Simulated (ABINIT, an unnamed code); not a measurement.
# CsHgF3 (Pm-3m): Bethe-Salpeter spectra with ABINIT, part 2 of 3

Wanted: excitons and ε₂ of CsHgF3 (Pm-3m), with cost.

ABINIT 10.8.3 and the unnamed code; LDA and many-body steps on it, plane waves. Known limits of the many-body steps: not at the basis limit; d shell near the gap, gap tends to lie low; no spin-orbit coupling; coarse k mesh; bindings not settled in the k mesh.

So far. Step 5 (Excitons): The lowest state lies at 3.465 eV, 1.241 eV under the direct gap. Step 6 (Triplet (no exchange term)): The lowest triplet lies at 3.442 eV; without spin-orbit coupling triplets are dark, so no spectrum is read.

**7. Beyond Tamm-Dancoff**

Level of this step: Bethe-Salpeter equation on LDA with a scissors shift, plane waves, norm-conserving pseudopotentials (ABINIT).

File run.abi:

```
acell 3*1.0 Angstrom
rprim 
  4.570000000000 0.000000000000 0.000000000000
  0.000000000000 4.570000000000 0.000000000000
  0.000000000000 0.000000000000 4.570000000000
ntypat 3
znucl 55 80 9
natom 5
typat 1 2 3 3 3
xred 
  0.000000000000 0.000000000000 0.000000000000
  0.500000000000 0.500000000000 0.500000000000
  0.000000000000 0.500000000000 0.500000000000
  0.500000000000 0.000000000000 0.500000000000
  0.500000000000 0.500000000000 0.000000000000
pp_dirpath "pseudos"
pseudos "Cs.upf, Hg.upf, F.upf"
ecut 36
ngkpt 2 2 2
nshiftk 1
shiftk 0 0 0
kptopt 1
chksymbreak 0
istwfk *1
occopt 1
irdwfk 1
optdriver 99
bs_calctype 1
mbpt_sciss 2.124 eV
bs_loband 18
nband 27
bs_exchange_term 1
bs_coulomb_term 11
bs_coupling 1
bs_algorithm 1
bs_freq_mesh 0 9 0.05 eV
zcut 0.15 eV
ecuteps 3.6
ecutwfn 18
inclvkb 2
irdscr 1
indata_prefix "in"
outdata_prefix "out"
tmpdata_prefix "tmp"
```

Launch:

```bash
OMP_NUM_THREADS=1 mpirun -n 4 abinit run.abi > log
```

Numbers of over 12 decimals in the logs are rounded to 6 here.

What it wrote:

```text
.Version 10.8.3 of ABINIT. v10.8.2 released Aug 2026.

 Symmetries : space group Pm -3 m (#221); Bravais cP (primitive cubic)
[... echo of the input left out ...]
== DATASET  1 ==================================================================
-   mpi_nproc: 4, omp_nthreads: 1 (-1 if OMP is not activated)

--- !DatasetInfo
iteration_state: {dtset: 1, }
dimensions: {natom: 5, nkpt: 4, mband: 27, nsppol: 1, nspinor: 1, nspden: 1, mpw: 2373, }
cutoff_energies: {ecut:  18.0, pawecutdg:  -1.0, }
electrons: {nelect:   5.00000000E+01, charge:   0.00000000E+00, occopt:   1.00000000E+00, tsmear:   1.00000000E-02, }

 Exciton: Calculation of dielectric properties by solving the Bethe-Salpeter equation
 in frequency domain and reciprocal space on a transitions basis set.
 Based on a program developed by L. Reining, V. Olevano, F. Sottile,
 S. Albrecht, and G. Onida. Incorporated in ABINIT by M. Giantomassi.

.Using double precision arithmetic ; gwpc =  8

[... cell and pseudopotentials left out ...]
--------------------------------------------------------------------------------

 ==== K-mesh for the wavefunctions ====
 Number of points in the irreducible wedge :     4
[... list of points left out ...]
 Together with 48 symmetry operations and time-reversal symmetry
 yields     8 points in the full Brillouin Zone.

 ==== Q-mesh for the screening function ====
 Number of points in the irreducible wedge :     4
[... list of points left out ...]
 Together with 48 symmetry operations and time-reversal symmetry
 yields     8 points in the full Brillouin Zone.

 vcoul_init : cutoff-mode = AUXILIARY_FUNCTION
 q-points for optical limit:   1
     1)      0.000010    0.000020    0.000030
 setmesh: FFT mesh size selected  =    24x   24x   24
          total number of points  =        13824
[...]
q = (  0.000000  1.374470  0.000000) [r.l.u.]
 q = (  0.000000  0.000000  1.374470) [r.l.u.]
 q = (  1.374470  0.000000  0.000000) [r.l.u.]
 q = (  0.000000  1.374470  0.000000) [r.l.u.]
 q = (  0.000000  0.000000  1.374470) [r.l.u.]
 Number of electrons calculated from density =   49.9415; Expected =   50.0000
 average of density, n =  0.077538
 r_s =    1.4548
 omega_plasma =   26.8605 [eV]

. Writing resonant excitonic Hamiltonian on file out_BSR; file size=   0.00 [Gb].
. Writing coupling excitonic Hamiltonian on file out_BSC; file size=   0.00 [Gb].
. Direct diagonalization of the full excitonic Hamiltonian, Matrix size= 256
. Using LAPACK sequential version to solve FHv = ev with H positive definite.
 First excitonic eigenvalue:    3.47 [eV].
 Last  excitonic eigenvalue:   11.88 [eV].

 GW  direct gap       4.71  0.00 [eV]
 EXC direct gap       3.47  0.00 [eV]
 EXC binding energy   1.24  0.00 [eV]

 Excitonic eigenvalues up to the GW energy gap [eV]
129 (  3.47  0.00)
130 (  3.47  0.00)
131 (  3.47  0.00)
132 (  3.73  0.00)
133 (  3.73  0.00)
134 (  3.73  0.00)

 Macroscopic dielectric function:
 omega [eV] <KS_RPA_nlf>  <GW_RPA_nlf>  <BSE>
   0.0000   1.9444   0.0000   1.5672   0.0000   1.7560  -0.0000
   0.0500   1.9447   0.0016   1.5672   0.0003   1.7562   0.0008
   0.1000   1.9455   0.0033   1.5674   0.0006   1.7565   0.0015
[...]
0.4000   1.9621   0.0137   1.5704   0.0024   1.7641   0.0062
   0.4500   1.9669   0.0156   1.5712   0.0027   1.7663   0.0070

 Writing KS-RPA macroscopic dielectric function without local fields to file: out_RPA_NLF_MDF
 Writing GW-RPA macroscopic dielectric function without local fields to file: out_GW_NLF_MDF
 Writing EXC Macroscopic dielectric function to file: out_EXC_MDF

== END DATASET(S) ==============================================================
================================================================================

 -outvars: echo values of variables after computation  --------
           etotal      0.0000000000E+00
            nband          27
             nkpt           4
          spgroup         221
 [... the other variables as echoed above ...]

 Calculation completed.
```

This step gave:

```
direct gap of the transition levels              : 4.706 eV
transitions in the window                        : 128
lowest state                                     : 3.47 eV
binding of the lowest state below the direct gap : 1.236 eV
Coulomb term of one mesh cell                    : 1.345 eV
```

The binding is 0.92 times the screened Coulomb term of one mesh cell (1.34 eV), so it is not shown settled.

The lowest state lies at 3.470 eV, 1.236 eV under the direct gap.

**8. Dielectric constant by perturbation theory**

This step: unnamed code; DFT, LDA, linear response to an electric field, plane waves, PAW.

The response to a uniform field gives ε∞, a yardstick for the screening that GW builds on its mesh.

File input.yaml:

```yaml
crystal:
  lattice:
    - [4.57, 0.0, 0.0]
    - [0.0, 4.57, 0.0]
    - [0.0, 0.0, 4.57]
  atoms:
    - { symbol: Cs, position: [0.0, 0.0, 0.0] }
    - { symbol: Hg, position: [0.5, 0.5, 0.5] }
    - { symbol: F, position: [0.0, 0.5, 0.5] }
    - { symbol: F, position: [0.5, 0.0, 0.5] }
    - { symbol: F, position: [0.5, 0.5, 0.0] }
kpoints:
  mp_grid: { grid: [6, 6, 6] }
hamiltonian:
  xc: lda
scf:
  occupations: { method: fixed }
dielectric: {}
```

Launch:

```bash
dft run input.yaml --threads 4 --pin off --max-ram 7372MiB --backend cpu --events-out ev --progress --plain --runs-dir out
```

What it wrote:

```text
Engine: dft, x86_64-unknown-linux-gnu
Pseudopotentials: kind: paw
Pseudopotential: Cs, paw, valence charge 9, recommended cutoff 420 eV (normal), Cs.paw
Pseudopotential: Hg, paw, valence charge 20, recommended cutoff 420 eV (normal), Hg.paw
Pseudopotential: F, paw, valence charge 7, recommended cutoff 420 eV (normal), F.paw
Functional definition: SPW92
  exchange = slater_x
  correlation = pw_c
[...]
site 2:
[...]
site 3:
[...]
0.00000    0.00000   -0.95251
    site 4:
        -0.95251   -0.00000   -0.00000
         0.00000   -0.95251    0.00000
         0.00000    0.00000   -2.14436
  Z* charge neutrality: 5.006e-4 e pre-enforcement
  solved inside a basis spanned on kpoints, on 6×6×6 k-points, its susceptibility summed on 10×10×10: ε∞ is read to err by 8.6e-3, Z* by 2.1e-2 e (field_mesh: kpoints solves on kpoints); Z* is corrected for what the basis lacks
[key lines of the parts left out:]
SCF converged after 9 iterations
Free energy (F): -21410.170424 eV
Fermi energy:    5.309802 eV
```

Wall time 17 s (4 threads); peak memory 0.83 GiB; 59 s of CPU time.

The field response gives a mean ε∞ of 3.38, which the model screening below takes as its input.

**9. Model screening**

This step: ABINIT 10.8.3; Bethe-Salpeter equation on LDA with a scissors shift, plane waves, norm-conserving pseudopotentials.

Changes to run.abi since step 7:

```diff
@@ -29,9 +29,9 @@
 mbpt_sciss 2.124 eV
-bs_loband 18
+bs_loband 12
 nband 27
 bs_exchange_term 1
-bs_coulomb_term 11
-bs_coupling 1
-bs_algorithm 1
-bs_freq_mesh 0 9 0.05 eV
+bs_coulomb_term 21
+bs_coupling 0
+bs_algorithm 2
+bs_freq_mesh 0 11 0.1 eV
 zcut 0.15 eV
@@ -40,3 +40,6 @@
 inclvkb 2
-irdscr 1
+mdf_epsinf 3.38
+irdden 1
+bs_haydock_niter 300
+bs_haydock_tol -0.02 0
 indata_prefix "in"
```

Launch:

```bash
OMP_NUM_THREADS=1 mpirun -n 4 abinit run.abi > log
```

What it wrote:

```text
.Version 10.8.3 of ABINIT. v10.8.2 released Aug 2026.

 Symmetries : space group Pm -3 m (#221); Bravais cP (primitive cubic)
[... echo of the input left out ...]
== DATASET  1 ==================================================================
-   mpi_nproc: 4, omp_nthreads: 1 (-1 if OMP is not activated)

--- !DatasetInfo
iteration_state: {dtset: 1, }
dimensions: {natom: 5, nkpt: 4, mband: 27, nsppol: 1, nspinor: 1, nspden: 1, mpw: 2373, }
cutoff_energies: {ecut:  18.0, pawecutdg:  -1.0, }
[...]
0.1000   2.1964   0.0035   1.7611   0.0007   1.9990   0.0017
   0.2000   2.1998   0.0070   1.7617   0.0013   2.0007   0.0033
[...]
0.8000   2.2750   0.0332   1.7754   0.0056   2.0354   0.0146
   0.9000   2.2987   0.0393   1.7794   0.0064   2.0458   0.0169

== END DATASET(S) ==============================================================
================================================================================

 -outvars: echo values of variables after computation  --------
           etotal      0.0000000000E+00
            nband          27
             nkpt           4
          spgroup         221
 [... the other variables as echoed above ...]

 Calculation completed.
```

Numbers from this step:

```yaml
direct_gap_of_the_transition_levels: 4.706 eV
transitions_in_the_window: 224
coulomb_term_of_one_mesh_cell: 1.325 eV
```

**10. Empty states on the mesh, 4×4×4 mesh, 42 bands**

This step: DFT, LDA, plane waves, norm-conserving pseudopotentials.

Changes to run.abi since step 9:

```diff
@@ -18,28 +18,15 @@
 ecut 36
-ngkpt 2 2 2
+ngkpt 4 4 4
 nshiftk 1
-shiftk 0 0 0
-kptopt 1
+shiftk 0.11 0.21 0.31
+kptopt 3
 chksymbreak 0
+iscf -2
+irdden 1
 istwfk *1
-occopt 1
-irdwfk 1
-optdriver 99
-bs_calctype 1
-mbpt_sciss 2.124 eV
-bs_loband 12
-nband 27
-bs_exchange_term 1
-bs_coulomb_term 21
-bs_coupling 0
-bs_algorithm 2
-bs_freq_mesh 0 11 0.1 eV
-zcut 0.15 eV
-ecuteps 3.6
-ecutwfn 18
-inclvkb 2
-mdf_epsinf 3.38
-irdden 1
-bs_haydock_niter 300
-bs_haydock_tol -0.02 0
+nband 42
+nbdbuf 4
+tolwfr 1e-09
+nstep 60
+prtvol 0
 indata_prefix "in"
```

What it wrote:

```text
.Version 10.8.3 of ABINIT. v10.8.2 released Aug 2026.

 Symmetries : space group Pm -3 m (#221); Bravais cP (primitive cubic)
[... echo of the input left out ...]
== DATASET  1 ==================================================================
-   mpi_nproc: 4, omp_nthreads: 1 (-1 if OMP is not activated)

--- !DatasetInfo
iteration_state: {dtset: 1, }
dimensions: {natom: 5, nkpt: 64, mband: 42, nsppol: 1, nspinor: 1, nspden: 1, mpw: 6682, }
cutoff_energies: {ecut:  36.0, pawecutdg:  -1.0, }
[...]
0.01369    0.11527    0.33106    0.33202    0.37252    0.42705    0.42854    0.43229
   0.48235    0.48956    0.49755    0.62886    0.63104    0.63224    0.63711    0.69332
   0.69915    0.70127
 prteigrs : prtvol=0 or 1, do not print more k-points.

== END DATASET(S) ==============================================================
================================================================================

 -outvars: echo values of variables after computation  --------
            nband          42
             nkpt          64
          spgroup         221
 [... the other variables as echoed above ...]

 Calculation completed.
```

This step gave:

```
gap                                                           : 0.6972 eV
k of the valence top                                          : -0.4725, -0.4475, -0.4225
k of the conduction bottom                                    : 0.0275, 0.0525, 0.0775
least direct gap                                              : 2.764 eV
k points computed                                             : 64
lowest point of the top converged band, above the valence top : 12.87 eV
```

On this mesh the gap is 0.697 eV.

**11. Denser, shifted k mesh (4×4×4)**

This step: Bethe-Salpeter equation on LDA with a scissors shift, plane waves, norm-conserving pseudopotentials.

Changes to run.abi since step 10:

```diff
@@ -23,10 +23,23 @@
 chksymbreak 0
-iscf -2
+istwfk *1
+occopt 1
+irdwfk 1
+optdriver 99
+bs_calctype 1
+mbpt_sciss 2.124 eV
+bs_loband 12
+nband 27
+bs_exchange_term 1
+bs_coulomb_term 21
+bs_coupling 0
+bs_algorithm 2
+bs_freq_mesh 0 11 0.1 eV
+zcut 0.15 eV
+ecuteps 3
+ecutwfn 18
+inclvkb 2
+mdf_epsinf 3.38
 irdden 1
-istwfk *1
-nband 42
-nbdbuf 4
-tolwfr 1e-09
-nstep 60
-prtvol 0
+bs_haydock_niter 300
+bs_haydock_tol -0.02 0
 indata_prefix "in"
```

What it wrote:

```text
.Version 10.8.3 of ABINIT. v10.8.2 released Aug 2026.

 Symmetries : space group Pm -3 m (#221); Bravais cP (primitive cubic)
[... echo of the input left out ...]
== DATASET  1 ==================================================================
-   mpi_nproc: 4, omp_nthreads: 1 (-1 if OMP is not activated)

--- !DatasetInfo
iteration_state: {dtset: 1, }
dimensions: {natom: 5, nkpt: 64, mband: 27, nsppol: 1, nspinor: 1, nspden: 1, mpw: 2364, }
cutoff_energies: {ecut:  18.0, pawecutdg:  -1.0, }
[...]
0.1000   2.2598   0.0020   1.8657   0.0006   2.0885   0.0012
   0.2000   2.2618   0.0040   1.8663   0.0011   2.0896   0.0023
[...]
0.8000   2.3037   0.0176   1.8779   0.0047   2.1135   0.0098
   0.9000   2.3162   0.0203   1.8812   0.0053   2.1205   0.0112

== END DATASET(S) ==============================================================
================================================================================

 -outvars: echo values of variables after computation  --------
           etotal      0.0000000000E+00
            nband          27
             nkpt          64
          spgroup         221
 [... the other variables as echoed above ...]

 Calculation completed.
```

Numbers from this step:

* direct gap of the transition levels: 4.888 eV
* transitions in the window: 1792
* Coulomb term of one mesh cell: 0.6627 eV

Mean over the three Cartesian directions of q; broadening 0.15 eV; transition window only. Limits: finite bands, cutoff and mesh; d shell near the gap, gap tends to lie low; no spin-orbit coupling; exciton not shown settled in the k mesh. The ε₂ by photon energy; read off at these points:

```
photon energy (eV)      BSE  no electron-hole interaction  Kohn-Sham, no shift
              0.00        0                             0                    0
              0.50  0.00597                        0.0029               0.0104
              1.00   0.0127                       0.00597               0.0232
              1.50   0.0213                       0.00957               0.0428
              2.00   0.0336                        0.0142               0.0825
              2.50    0.054                        0.0203                0.245
              3.00   0.0941                        0.0295                0.616
              3.50    0.203                        0.0447                 2.08
              3.90    0.611                         0.067                 3.88
              4.00    0.966                        0.0754                 3.68
              4.20     2.36                        0.0988                 3.21
              4.50     2.02                         0.174                 2.40
              5.00     5.03                         0.699                 1.57
              5.10     5.38                         0.620                 1.61
              5.50     2.25                          1.61                 1.19
              6.00     1.18                          3.89                0.690
              6.50    0.870                          2.86                0.663
              7.00    0.456                          1.61                0.641
              7.50    0.400                          1.31                0.597
              8.00    0.366                         0.736                0.412
              8.50    0.343                         0.708                0.582
              9.00    0.246                         0.597                0.883
              9.50    0.737                         0.579                0.509
             10.00    0.522                         0.403                0.191
             10.50    0.633                         0.503                0.242
```

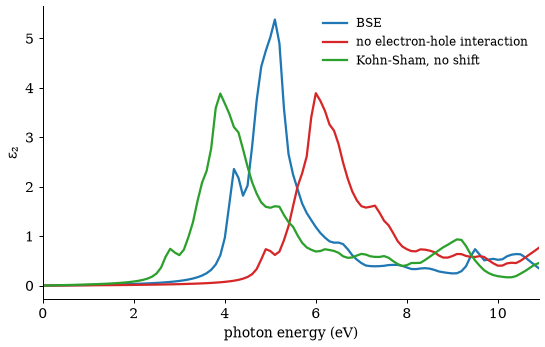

ε₂, plotted against photon energy.

**12. Empty states on the mesh, 4×4×4 mesh, 42 bands**

This step: DFT, LDA, plane waves, norm-conserving pseudopotentials.

Changes to run.abi since step 11:

```diff
@@ -23,23 +23,10 @@
 chksymbreak 0
+iscf -2
+irdden 1
 istwfk *1
-occopt 1
-irdwfk 1
-optdriver 99
-bs_calctype 1
-mbpt_sciss 2.124 eV
-bs_loband 12
-nband 27
-bs_exchange_term 1
-bs_coulomb_term 21
-bs_coupling 0
-bs_algorithm 2
-bs_freq_mesh 0 11 0.1 eV
-zcut 0.15 eV
-ecuteps 3
-ecutwfn 18
-inclvkb 2
-mdf_epsinf 3.38
-irdden 1
-bs_haydock_niter 300
-bs_haydock_tol -0.02 0
+nband 42
+nbdbuf 4
+tolwfr 1e-09
+nstep 60
+prtvol 0
 indata_prefix "in"
```

What it wrote:

```text
.Version 10.8.3 of ABINIT. v10.8.2 released Aug 2026.

 Symmetries : space group Pm -3 m (#221); Bravais cP (primitive cubic)
[... echo of the input left out ...]
== DATASET  1 ==================================================================
-   mpi_nproc: 4, omp_nthreads: 1 (-1 if OMP is not activated)

--- !DatasetInfo
iteration_state: {dtset: 1, }
dimensions: {natom: 5, nkpt: 64, mband: 42, nsppol: 1, nspinor: 1, nspden: 1, mpw: 6682, }
cutoff_energies: {ecut:  36.0, pawecutdg:  -1.0, }
[...]
0.01369    0.11527    0.33106    0.33202    0.37252    0.42705    0.42854    0.43229
   0.48235    0.48956    0.49755    0.62886    0.63104    0.63224    0.63711    0.69332
   0.69915    0.70127
 prteigrs : prtvol=0 or 1, do not print more k-points.

== END DATASET(S) ==============================================================
================================================================================

 -outvars: echo values of variables after computation  --------
            nband          42
             nkpt          64
          spgroup         221
 [... the other variables as echoed above ...]

 Calculation completed.
```

Numbers from this step:

```yaml
gap: 0.6972 eV
k_of_the_valence_top: -0.4725, -0.4475, -0.4225
k_of_the_conduction_bottom: 0.0275, 0.0525, 0.0775
least_direct_gap: 2.764 eV
k_points_computed: 64
lowest_point_of_the_top_converged_band_above_the_valence_top: 12.87 eV
```

On this mesh the gap is 0.697 eV.

**13. Denser, shifted k mesh (4×4×4)**

This step: Bethe-Salpeter equation on LDA with a scissors shift, plane waves, norm-conserving pseudopotentials.

Changes to run.abi since step 12:

```diff
@@ -23,10 +23,23 @@
 chksymbreak 0
-iscf -2
+istwfk *1
+occopt 1
+irdwfk 1
+optdriver 99
+bs_calctype 1
+mbpt_sciss 2.124 eV
+bs_loband 12
+nband 27
+bs_exchange_term 1
+bs_coulomb_term 21
+bs_coupling 0
+bs_algorithm 2
+bs_freq_mesh 0 11 0.1 eV
+zcut 0.15 eV
+ecuteps 3
+ecutwfn 18
+inclvkb 2
+mdf_epsinf 3.38
 irdden 1
-istwfk *1
-nband 42
-nbdbuf 4
-tolwfr 1e-09
-nstep 60
-prtvol 0
+bs_haydock_niter 300
+bs_haydock_tol -0.02 0
 indata_prefix "in"
```

What it wrote:

```text
.Version 10.8.3 of ABINIT. v10.8.2 released Aug 2026.

 Symmetries : space group Pm -3 m (#221); Bravais cP (primitive cubic)
[... echo of the input left out ...]
== DATASET  1 ==================================================================
-   mpi_nproc: 4, omp_nthreads: 1 (-1 if OMP is not activated)

--- !DatasetInfo
iteration_state: {dtset: 1, }
dimensions: {natom: 5, nkpt: 64, mband: 27, nsppol: 1, nspinor: 1, nspden: 1, mpw: 2364, }
cutoff_energies: {ecut:  18.0, pawecutdg:  -1.0, }
[...]
0.1000   2.2598   0.0020   1.8657   0.0006   2.0885   0.0012
   0.2000   2.2618   0.0040   1.8663   0.0011   2.0896   0.0023
[...]
0.8000   2.3037   0.0176   1.8779   0.0047   2.1135   0.0098
   0.9000   2.3162   0.0203   1.8812   0.0053   2.1205   0.0112

== END DATASET(S) ==============================================================
================================================================================

 -outvars: echo values of variables after computation  --------
           etotal      0.0000000000E+00
            nband          27
             nkpt          64
          spgroup         221
 [... the other variables as echoed above ...]

 Calculation completed.
```

Numbers from this step:

```
direct gap of the transition levels : 4.888 eV
transitions in the window           : 1792
Coulomb term of one mesh cell       : 0.6627 eV
```

[end of part 2 of 3]

[Paths, hosts, dates, memory and timing lines, banners, echoed tables and standing remarks are left out of the program output.]

[Logs are printed without paths, hosts, clocks, repeated set-up lines and the standing remarks that a program may print on its own settings, such as how far it seeks lower states.]

[Runs of the session that timed out or met a known fault of the program may be left out.]

[Hosts, paths, dates, database ids (printed as entryN), source tags and the programs' standing remarks are cut or masked in the printed files.]

[G0W0 gaps are taken among the corrected bands and points alone; a level outside them can change the order at an edge.]

[Where the unnamed code stands beside ABINIT at settings called matched, ABINIT's density can come from a denser mesh and the files from another edition; pairs whose starting gaps differed by over 0.03 eV were left out, so agreement reads better than it is.]
